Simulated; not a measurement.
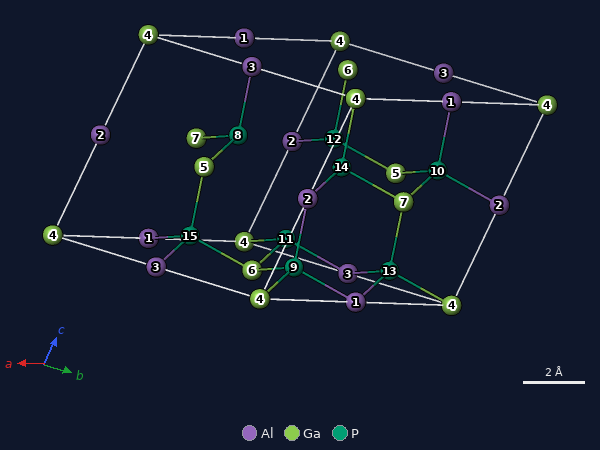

Figure 1. The starting structure (ball-and-stick view of the cell of the calculation, seen at an oblique angle; atoms are numbered from 1 in the order of the input). An atom can appear more than once, as a periodic image.

# Run report: Al$_{3}$Ga$_{4}$P$_{8}$ (charge −1), geometry relaxation (part 1 of 2)

- system: Al$_{3}$Ga$_{4}$P$_{8}$ (defect cell, 15 atoms in the cell, total charge −1)
- method: DFT PBE, scalar-relativistic, plane waves, PAW, spin-polarised

The structure derives from a Materials Project entry. It belongs to a series of runs on one base structure; here: Al vacancy (site c), charge -1, atoms relaxed at the host's cell. Figures and captions count atoms from 1; the log counts them from 0 in places.

**Input file**
```yaml
crystal:
  lattice:
    - [3.8960751437, 3.8960751437, -5.5019999419]
    - [-3.8960751437, 3.8960751437, 5.5019999419]
    - [3.8960751437, -3.8960751437, 5.5019999419]
  atoms:
    - { symbol: Al, position: [0.5, 0.0, 0.0] }
    - { symbol: Al, position: [0.0, -8.77922e-05, 0.4999122078] }
    - { symbol: Al, position: [0.0, 0.5000877922, 8.77922e-05] }
    - { symbol: Ga, position: [0.0, 2.68203e-05, -2.68203e-05] }
    - { symbol: Ga, position: [0.0, 0.4999731797, 0.5000268203] }
    - { symbol: Ga, position: [0.4999463594, 0.4999731797, -2.68203e-05] }
    - { symbol: Ga, position: [0.5000536406, 2.68203e-05, 0.5000268203] }
    - { symbol: P, position: [0.7499801798, 0.3752922229, 0.6252724027], spin: 0.5 }
    - { symbol: P, position: [0.7500079328, 0.8754488171, 0.1254567499] }
    - { symbol: P, position: [0.2499920672, 0.8754488171, 0.6254408844] }
    - { symbol: P, position: [0.2500198202, 0.3752922229, 0.1253120431], spin: 0.5 }
    - { symbol: P, position: [0.2500198202, 0.3747275973, 0.6247077771], spin: 0.5 }
    - { symbol: P, position: [0.2499920672, 0.8745432501, 0.1245511829] }
    - { symbol: P, position: [0.7499801798, 0.8746879569, 0.6247077771], spin: 0.5 }
    - { symbol: P, position: [0.7500079328, 0.3745591156, 0.1245511829] }
  host:
    lattice:
      - [3.8960751437, 0.0, 0.0]
      - [0.0, 3.8960751437, 0.0]
      - [0.0, 0.0, 5.5019999419]
    atoms:
      - { symbol: Al, position: [0.5, 0.5, 0.5] }
      - { symbol: Ga, position: [0.0, 0.0, 0.0] }
      - { symbol: P, position: [0.0, 0.5, 0.2511565534] }
      - { symbol: P, position: [0.5, 0.0, 0.7488434466] }
total_charge: -1
basis:
  ecutwfc: 420
  xc_grid: 2
kpoints:
  mp_grid: { grid: [4, 4, 4], shift: [0.5, 0.5, 0.5] }
hamiltonian:
  xc: pbe
scf:
  occupations: { method: gaussian, width: 0.01 }
output:
  forces: true
  stress: false
  eigenvalues: true
  populations: true
  charged_corrections:
    defect_position: [0.5, 0.5, 0.5]
    epsilon: [[11.5754, 0.0, 0.0], [0.0, 11.5754, 0.0], [0.0, 0.0, 11.6347]]
  write_density: true
  write_potential: true
  elf: true
  volumetric_format: npy
magnetization:
  spin_polarized: true
relax:
  adjacent_minimum: "off"
  f_tol: 0.025
  max_steps: 45
```

Hardware: 4 threads of Intel Xeon @ 2.60GHz (Ice Lake), 24 GiB of memory available, shared host.

Launch command:
```bash
dft run input.yaml --threads 4 --pin off --max-ram 10240MiB --backend cpu --events-out ev --progress --plain --runs-dir out
```

**Output**
```
Engine: dft, x86_64-unknown-linux-gnu
Pseudopotentials: kind: paw
Pseudopotential: Al, paw, valence charge 3, recommended cutoff 420 eV (normal), Al.paw
Pseudopotential: Ga, paw, valence charge 13, recommended cutoff 420 eV (normal), Ga.paw
Pseudopotential: P, paw, valence charge 5, recommended cutoff 420 eV (normal), P.paw
Functional definition: PBE
  parameter kappa = 0.804
  parameter beta = 0.06672455060314922
  exchange = pbe_x(kappa = kappa, mu = beta*pi^2/3)
  correlation = pbe_c(beta = beta)
Crystal: 15 atoms, lattice volume = 334.068 Å³
Basis set: ecut = 420 eV, 6463 PW (Γ), exchange–correlation on 108×108×108 points (8 copies of the dense FFT grid, shifted against one another)
Bands: 67, of which v1, the nominal top of the filled ones, is band 51 counted from 1 (50 counted from 0)
Symmetry: 8 space group operations
Space group: I-4m2 (ITA 119), of the structure as read, at distance tolerance 6.9e-5 Å
Magnetic group: BNS 119.315 (UNI 975), of the structure as read, at distance tolerance 6.9e-5 Å
k-points: 11 of 64 (time reversal used)
Non-local potential: Al, projectors of the file, l = 0: 2, l = 1: 2, l = 2: 1
Non-local potential: Ga, projectors of the file, l = 0: 2, l = 1: 2, l = 2: 3, l = 3: 1
Non-local potential: P, projectors of the file, l = 0: 2, l = 1: 2, l = 2: 2
PAW form: soft (Blöchl's): semilocal exchange-correlation on the pseudo side does not see the compensation charge
PAW one-centre angular grid: Al, 110 points (default); XC on 64 Gauss nodes
PAW one-centre angular grid: Ga, 590 points (default); XC on 64 Gauss nodes
PAW one-centre angular grid: P, 110 points (default); XC on 64 Gauss nodes
Initial density: superposition of atomic densities (chi_scale 0.1, normalization cell)
Starting moments: Σ|m| = 2 μB on 4 of 15 sites
Initial wavefunctions: pseudopotential atomic-orbital guess
Functional: x = pbe(κ = 0.804, μ = 0.2195149727645171), c = pbe(β = 0.06672455060314922)
SCF iter   1: F=—  HF=-22791.733050 eV  |F-HF|=—  |Δ(HF+E_count)|=         —  Δρ=2.50e-2 (↑2.40e-2 ↓2.50e-2)  dr2=1.14e1  dr2_m=3.95e-2  M=1.750 μB ∫|m|=1.799 μB  β_m=0.30  ethr=3.10e-3  ⟨swp⟩=9.2  Hψ=7646  notcnv=0  defer=32
preconditioner: auto → Resta (q_TF=auto, 2.239 Å⁻¹)  ε∞=4.6  [insulator: Δε(μ)=0.049 eV  Ē_g=10.890 eV  σ=0.010 eV  W_gap=0.52  n_scr=58 (ndim 8)  ℏωp=20.5 eV  f_vac=0.000  D(μ)=3.95/eV (n_scr^D=14)  ε∞_Penn≈4.6]
spin=Collinear: Resta preconditioning applied to the charge; magnetization (m = ρ↑ − ρ↓) channel mixes plain (no charge-response kernel on spin).
SCF iter   2: F=—  HF=-22789.480547 eV  |F-HF|=—  |Δ(HF+E_count)|=    2.25e0  Δρ=1.60e-2 (↑1.54e-2 ↓1.60e-2)  dr2=4.28e0  dr2_m=2.33e-2  M=1.750 μB ∫|m|=1.797 μB  β_m=0.30  ethr=3.10e-3  ⟨swp⟩=3.0  Hψ=3064  notcnv=0  defer=204
SCF iter   3: F=—  HF=-22788.460646 eV  |F-HF|=—  |Δ(HF+E_count)|=    1.02e0  Δρ=6.11e-3 (↑5.97e-3 ↓6.11e-3)  dr2=3.32e-1  dr2_m=1.35e-2  M=1.750 μB ∫|m|=1.792 μB  β_m=0.30  ethr=3.10e-3  ⟨swp⟩=3.2  Hψ=2493  notcnv=0  defer=204
SCF iter   4: F=—  HF=-22788.458823 eV  |F-HF|=—  |Δ(HF+E_count)|=   1.82e-3  Δρ=2.72e-3 (↑2.72e-3 ↓2.51e-3)  dr2=6.34e-2  dr2_m=8.20e-3  M=1.761 μB ∫|m|=1.799 μB  β_m=0.30  ethr=3.25e-4  ⟨swp⟩=2.5  Hψ=2983  notcnv=0  defer=206
SCF iter   5: F=—  HF=-22788.479960 eV  |F-HF|=—  |Δ(HF+E_count)|=   2.11e-2  Δρ=1.57e-3 (↑1.57e-3 ↓1.41e-3)  dr2=5.66e-3  dr2_m=5.69e-3  M=1.811 μB ∫|m|=1.846 μB  β_m=1.00  ethr=6.22e-5  ⟨swp⟩=3.6  Hψ=2512  notcnv=0  defer=206
SCF iter   6: F=—  HF=-22788.491318 eV  |F-HF|=—  |Δ(HF+E_count)|=   1.14e-2  Δρ=6.44e-4 (↑6.44e-4 ↓6.21e-4)  dr2=3.46e-3  dr2_m=4.06e-4  M=1.812 μB ∫|m|=1.850 μB  β_m=1.00  ethr=5.55e-6  ⟨swp⟩=3.5  Hψ=2781  notcnv=0  defer=206
SCF iter   7: F=—  HF=-22788.492752 eV  |F-HF|=—  |Δ(HF+E_count)|=   1.43e-3  Δρ=1.67e-4 (↑1.63e-4 ↓1.67e-4)  dr2=2.58e-4  dr2_m=2.65e-5  M=1.813 μB ∫|m|=1.849 μB  β_m=1.00  ethr=3.39e-6  ⟨swp⟩=2.2  Hψ=2551  notcnv=0  defer=206
SCF iter   8: F=—  HF=-22788.493095 eV  |F-HF|=—  |Δ(HF+E_count)|=   3.43e-4  Δρ=1.62e-4 (↑1.62e-4 ↓1.62e-4)  dr2=1.70e-4  dr2_m=1.62e-6  M=1.813 μB ∫|m|=1.849 μB  β_m=1.00  ethr=2.53e-7  ⟨swp⟩=2.1  Hψ=2593  notcnv=0  defer=206
SCF iter   9: F=—  HF=-22788.492963 eV  |F-HF|=—  |Δ(HF+E_count)|=   1.32e-4  Δρ=4.87e-5 (↑4.83e-5 ↓4.87e-5)  dr2=1.70e-5  dr2_m=7.55e-8  M=1.813 μB ∫|m|=1.849 μB  β_m=0.30  ethr=1.67e-7  ⟨swp⟩=2.0  Hψ=2278  notcnv=0  defer=206
Mixer restart at iter 9: flushing history
spin-set hold released at iteration 9 (settled: charge residual and site-moment steps within their bounds): the magnetisation degrees of freedom join the quasi-Newton model from the next iteration; the mixer history was flushed
SCF iter  10: F=—  HF=-22788.492923 eV  |F-HF|=—  |Δ(HF+E_count)|=   3.95e-5  Δρ=4.08e-5 (↑4.04e-5 ↓4.08e-5)  dr2=1.19e-5  dr2_m=3.69e-8  M=1.813 μB ∫|m|=1.849 μB  β_m=0.58  ethr=1.53e-8  ⟨swp⟩=21.2  Hψ=15115  notcnv=0
SCF iter  11: F=-22788.492888 eV  HF=-22788.492889 eV  |F-HF|=1.43e-6  |Δ(HF+E_count)|=   3.38e-5  Δρ=6.38e-6 (↑6.38e-6 ↓6.26e-6)  dr2=3.12e-7  dr2_m=2.00e-8  M=1.813 μB ∫|m|=1.849 μB  ethr=1.17e-8  ⟨swp⟩=12.6  Hψ=11773  notcnv=0
SCF 1 converged in 11 iterations: F = -22788.492888 eV  dr2 = 3.12e-7
  Residual-converged pass: ⟨swp⟩=1.0  Hψ=1562  notcnv=0  max |occ|·‖R‖ = 7.0e-9 eV (tolerance 1.0e-8 eV)  dr2=3.12e-7  dr2_m=2.00e-8  dr2_onsite=1.78e-6  max |Δocc| = 6.8e-10
  greatest PAW one-centre occupation: 0.995 electrons in one spin orbital (limit 2), on the Ga atom at site 4 (counted from 0), in its partial waves of l = 2
relax step   1: F+E_penalty+E_count = -22788.49288786 eV  Δ(F+E_penalty+E_count) = +0.000e0 eV  max|allowed force component| = 4.850e-1 eV/Å  Δτ_max = 0.0000 Å  (11 SCF iters, dr2 threshold 1.56e-5 eV, accepted)
Initial density: handed on by an earlier stage of this run
Starting moments: Σ|m| = 2 μB on 4 of 15 sites; this step starts from the density that it was given
Initial wavefunctions: those handed on with the density
iter 1 solved again at ethr=9.37e-5 eV; its pass at ethr=3.10e-3 eV (dr2=9.55e-2 eV) is discarded
SCF iter   1: F=—  HF=-22788.619545 eV  |F-HF|=—  |Δ(HF+E_count)|=         —  Δρ=1.71e-3 (↑1.71e-3 ↓1.62e-3)  dr2=9.79e-2  dr2_m=1.26e-3  M=1.812 μB ∫|m|=1.840 μB  β_m=0.30  ethr=9.37e-5  ⟨swp⟩=2.2  Hψ=5113  notcnv=0  defer=211
preconditioner: auto → Kerker (q_TF=auto, 2.239 Å⁻¹)  [metal: Δε(μ)=0.000 eV  Ē_g=12.077 eV  σ=0.010 eV  W_gap=0.00  n_scr=58 (ndim 8)  ℏωp=20.5 eV  f_vac=0.000  D(μ)=3.53/eV (n_scr^D=14)]
spin=Collinear: Kerker preconditioning applied to the charge; magnetization (m = ρ↑ − ρ↓) channel mixes plain (no charge-response kernel on spin).
SCF iter   2: F=—  HF=-22788.611496 eV  |F-HF|=—  |Δ(HF+E_count)|=   8.05e-3  Δρ=1.33e-3 (↑1.33e-3 ↓1.27e-3)  dr2=6.89e-2  dr2_m=7.09e-4  M=1.812 μB ∫|m|=1.839 μB  β_m=0.54  ethr=9.37e-5  ⟨swp⟩=1.1  Hψ=1268  notcnv=0  defer=211
preconditioner: auto → Resta (q_TF=auto, 2.239 Å⁻¹)  ε∞=3.9  [insulator: Δε(μ)=0.115 eV  Ē_g=12.076 eV  σ=0.010 eV  W_gap=0.50  n_scr=58 (ndim 8)  ℏωp=20.5 eV  f_vac=0.000  D(μ)=3.53/eV (n_scr^D=14)  ε∞_Penn≈3.9]
spin=Collinear: Resta preconditioning applied to the charge; magnetization (m = ρ↑ − ρ↓) channel mixes plain (no charge-response kernel on spin).
SCF iter   3: F=—  HF=-22788.592589 eV  |F-HF|=—  |Δ(HF+E_count)|=   1.89e-2  Δρ=2.96e-4 (↑2.96e-4 ↓2.87e-4)  dr2=4.97e-3  dr2_m=6.90e-6  M=1.811 μB ∫|m|=1.836 μB  β_m=0.82  ethr=6.76e-5  ⟨swp⟩=3.4  Hψ=2247  notcnv=0  defer=211
SCF iter   4: F=—  HF=-22788.591558 eV  |F-HF|=—  |Δ(HF+E_count)|=   1.03e-3  Δρ=1.48e-4 (↑1.39e-4 ↓1.48e-4)  dr2=3.69e-4  dr2_m=3.08e-6  M=1.803 μB ∫|m|=1.828 μB  β_m=0.70  ethr=4.87e-6  ⟨swp⟩=3.0  Hψ=2761  notcnv=0  defer=211
SCF iter   5: F=—  HF=-22788.591376 eV  |F-HF|=—  |Δ(HF+E_count)|=   1.82e-4  Δρ=7.00e-5 (↑6.49e-5 ↓7.00e-5)  dr2=6.07e-5  dr2_m=2.58e-6  M=1.800 μB ∫|m|=1.825 μB  β_m=0.64  ethr=3.62e-7  ⟨swp⟩=2.0  Hψ=2458  notcnv=0  defer=211
iter 6 did not close the SCF: its close was put off for a magnetic moment that had not settled (scf_convergence_deferred on its scf_iter line)
SCF iter   6: F=-22788.591383 eV  HF=-22788.591373 eV  |F-HF|=1.04e-5  |Δ(HF+E_count)|=   3.19e-6  Δρ=3.79e-5 (↑2.97e-5 ↓3.79e-5)  dr2=7.14e-6  dr2_m=2.13e-6  M=1.796 μB ∫|m|=1.821 μB  β_m=0.82  ethr=1.44e-8  ⟨swp⟩=21.0  Hψ=15934  notcnv=0
iter 7 did not close the SCF: its close was put off for a magnetic moment that had not settled (scf_convergence_deferred on its scf_iter line)
SCF iter   7: F=-22788.591391 eV  HF=-22788.591389 eV  |F-HF|=1.85e-6  |Δ(HF+E_count)|=   1.61e-5  Δρ=2.11e-5 (↑2.01e-5 ↓2.11e-5)  dr2=8.09e-7  dr2_m=1.15e-6  M=1.790 μB ∫|m|=1.814 μB  β_m=0.91  ethr=7.00e-9  ⟨swp⟩=11.2  Hψ=11189  notcnv=0
iter 8 did not close the SCF: its close was put off for a magnetic moment that had not settled (scf_convergence_deferred on its scf_iter line)
SCF iter   8: F=-22788.591394 eV  HF=-22788.591394 eV  |F-HF|=7.79e-7  |Δ(HF+E_count)|=   4.97e-6  Δρ=1.56e-5 (↑1.49e-5 ↓1.56e-5)  dr2=4.82e-7  dr2_m=6.49e-7  M=1.784 μB ∫|m|=1.809 μB  β_m=0.95  ethr=7.93e-10  ⟨swp⟩=9.6  Hψ=11206  notcnv=0
iter 9 did not close the SCF: its close was put off for a magnetic moment that had not settled (scf_convergence_deferred on its scf_iter line)
SCF iter   9: F=-22788.591399 eV  HF=-22788.591398 eV  |F-HF|=1.94e-7  |Δ(HF+E_count)|=   4.70e-6  Δρ=6.51e-6 (↑6.51e-6 ↓6.13e-6)  dr2=1.09e-7  dr2_m=1.05e-7  M=1.774 μB ∫|m|=1.799 μB  β_m=0.98  ethr=4.72e-10  ⟨swp⟩=10.3  Hψ=11637  notcnv=0
SCF iter  10: F=-22788.591399 eV  HF=-22788.591399 eV  |F-HF|=1.65e-8  |Δ(HF+E_count)|=   9.03e-7  Δρ=1.19e-6 (↑1.06e-6 ↓1.19e-6)  dr2=1.35e-8  dr2_m=1.69e-9  M=1.769 μB ∫|m|=1.793 μB  ethr=1.07e-10  ⟨swp⟩=8.7  Hψ=10787  notcnv=0
SCF 2 converged in 10 iterations: F = -22788.591399 eV  dr2 = 1.35e-8
  greatest PAW one-centre occupation: 0.995 electrons in one spin orbital (limit 2), on the Ga atom at site 6 (counted from 0), in its partial waves of l = 2
relax step   2: F+E_penalty+E_count = -22788.59139925 eV  Δ(F+E_penalty+E_count) = -9.851e-2 eV  max|allowed force component| = 6.262e-2 eV/Å  Δτ_max = 0.0748 Å  (10 SCF iters, dr2 threshold 1.47e-5 eV, accepted)
SCF iter   1: F=—  HF=-22788.593664 eV  |F-HF|=—  |Δ(HF+E_count)|=         —  Δρ=1.97e-4 (↑1.97e-4 ↓1.72e-4)  dr2=7.12e-4  dr2_m=3.26e-5  M=1.788 μB ∫|m|=1.812 μB  β_m=0.30  ethr=9.68e-6  ⟨swp⟩=4.0  Hψ=2973  notcnv=0  defer=211
preconditioner: auto → Resta (q_TF=auto, 2.239 Å⁻¹)  ε∞=3.9  [insulator: Δε(μ)=0.115 eV  Ē_g=12.088 eV  σ=0.010 eV  W_gap=0.70  n_scr=58 (ndim 8)  ℏωp=20.5 eV  f_vac=0.000  D(μ)=6.16/eV (n_scr^D=26)  ε∞_Penn≈3.9]
spin=Collinear: Resta preconditioning applied to the charge; magnetization (m = ρ↑ − ρ↓) channel mixes plain (no charge-response kernel on spin).
SCF iter   2: F=—  HF=-22788.593574 eV  |F-HF|=—  |Δ(HF+E_count)|=   8.97e-5  Δρ=1.48e-4 (↑1.48e-4 ↓1.26e-4)  dr2=2.38e-4  dr2_m=2.55e-5  M=1.792 μB ∫|m|=1.816 μB  β_m=0.54  ethr=6.98e-7  ⟨swp⟩=2.0  Hψ=2086  notcnv=0  defer=211
SCF iter   3: F=—  HF=-22788.593582 eV  |F-HF|=—  |Δ(HF+E_count)|=   7.86e-6  Δρ=6.31e-5 (↑6.31e-5 ↓6.25e-5)  dr2=8.48e-6  dr2_m=9.70e-6  M=1.803 μB ∫|m|=1.828 μB  β_m=0.77  ethr=2.33e-7  ⟨swp⟩=2.0  Hψ=1809  notcnv=0  defer=211
SCF iter   4: F=—  HF=-22788.593575 eV  |F-HF|=—  |Δ(HF+E_count)|=   6.69e-6  Δρ=2.00e-5 (↑1.74e-5 ↓2.00e-5)  dr2=1.82e-6  dr2_m=6.05e-7  M=1.810 μB ∫|m|=1.835 μB  β_m=0.73  ethr=8.31e-9  ⟨swp⟩=3.0  Hψ=2687  notcnv=0  defer=211
SCF iter   5: F=—  HF=-22788.593576 eV  |F-HF|=—  |Δ(HF+E_count)|=   2.65e-7  Δρ=8.78e-6 (↑7.68e-6 ↓8.78e-6)  dr2=4.69e-7  dr2_m=1.04e-7  M=1.810 μB ∫|m|=1.836 μB  β_m=0.70  ethr=1.78e-9  ⟨swp⟩=2.0  Hψ=2387  notcnv=0  defer=211
iter 6 did not close the SCF: its close was put off for a magnetic moment that had not settled (scf_convergence_deferred on its scf_iter line)
SCF iter   6: F=-22788.593576 eV  HF=-22788.593576 eV  |F-HF|=2.04e-8  |Δ(HF+E_count)|=   3.00e-8  Δρ=3.13e-6 (↑3.02e-6 ↓3.13e-6)  dr2=5.25e-8  dr2_m=2.15e-8  M=1.811 μB ∫|m|=1.836 μB  β_m=0.80  ethr=9.80e-11  ⟨swp⟩=15.6  Hψ=11854  notcnv=0
iter 7 did not close the SCF: its close was put off for a magnetic moment that had not settled (scf_convergence_deferred on its scf_iter line)
SCF iter   7: F=-22788.593576 eV  HF=-22788.593576 eV  |F-HF|=1.75e-9  |Δ(HF+E_count)|=   5.03e-8  Δρ=7.54e-7 (↑7.54e-7 ↓6.84e-7)  dr2=3.54e-9  dr2_m=1.19e-9  M=1.811 μB ∫|m|=1.836 μB  β_m=0.89  ethr=5.14e-11  ⟨swp⟩=7.0  Hψ=8589  notcnv=0
SCF iter   8: F=-22788.593576 eV  HF=-22788.593576 eV  |F-HF|=1.42e-10  |Δ(HF+E_count)|=   3.51e-9  Δρ=1.45e-7 (↑1.33e-7 ↓1.45e-7)  dr2=2.53e-10  dr2_m=1.86e-11  M=1.811 μB ∫|m|=1.836 μB  ethr=3.48e-12  ⟨swp⟩=6.0  Hψ=7658  notcnv=0
SCF 3 converged in 8 iterations: F = -22788.593576 eV  dr2 = 2.53e-10
  greatest PAW one-centre occupation: 0.995 electrons in one spin orbital (limit 2), on the Ga atom at site 5 (counted from 0), in its partial waves of l = 2
relax step   3: F+E_penalty+E_count = -22788.59357565 eV  Δ(F+E_penalty+E_count) = -2.176e-3 eV  max|allowed force component| = 1.422e-2 eV/Å  Δτ_max = 0.0077 Å  (8 SCF iters, accepted)
```

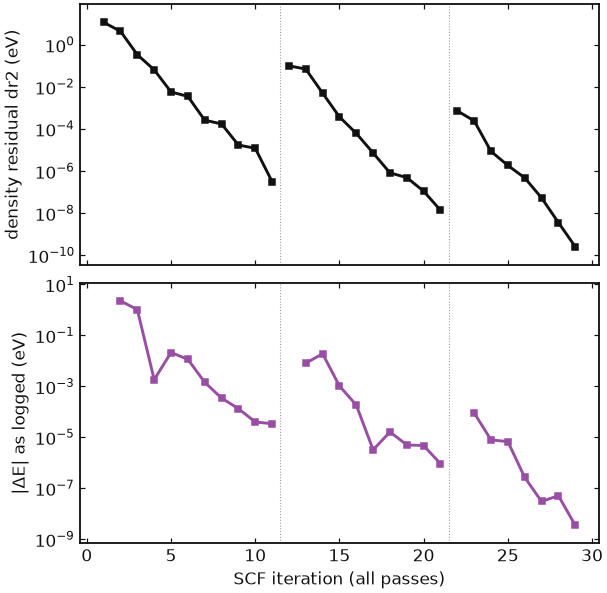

Figure 2. Convergence of the self-consistent field: density residual dr2 and size of the energy change against the SCF iteration. The dotted lines part the SCF passes of the relaxation: geometry steps, rejected trials and re-solves on a re-selected basis. The passes take 11, 10 and 8 iterations.

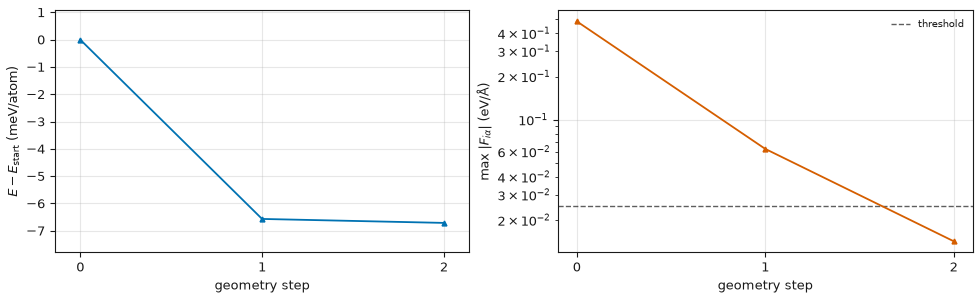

Figure 3. Progress of the relaxation, step by step (the first geometry is step 0 here and step 1 in the log).

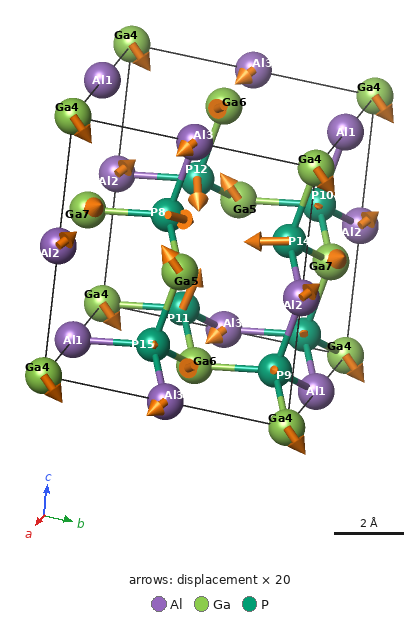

Figure 4. The starting structure with the displacements as orange arrows, magnified 20 times (ball-and-stick view of the cell of the calculation, seen slightly off an axis). The energy falls by 6.7 meV per atom in 2 geometry steps. The largest force component goes from 0.48 to 0.014 eV/Å. The largest moves, 0.067 Å, are those of P8, P11, P12 and P14. Largest moves by element: P 0.067 Å, Ga 0.049 Å, Al 0.038 Å. The cell doesn't change. Among the contacts that change: Ga4–P13 2.388 → 2.413 Å, Al2–P10 2.381 → 2.401 Å, Al1–P10 2.382 → 2.390 Å, Al2–P12 2.384 → 2.379 Å. Among the angles that change: P11–Ga6–P12 109.5° → 114.4°, P8–Al3–P11 109.6° → 114.3°, Ga5–P12–Ga6 109.4° → 106.6°. (Atoms are counted from 1 in the order of the input.)

Timing: the PBE relaxation behind this (15 atoms in its input) took 55 s of wall time on 4 threads of Intel Xeon at 2.6 GHz (Ice Lake). The machine was shared, so the time is rough. The program was a development build.
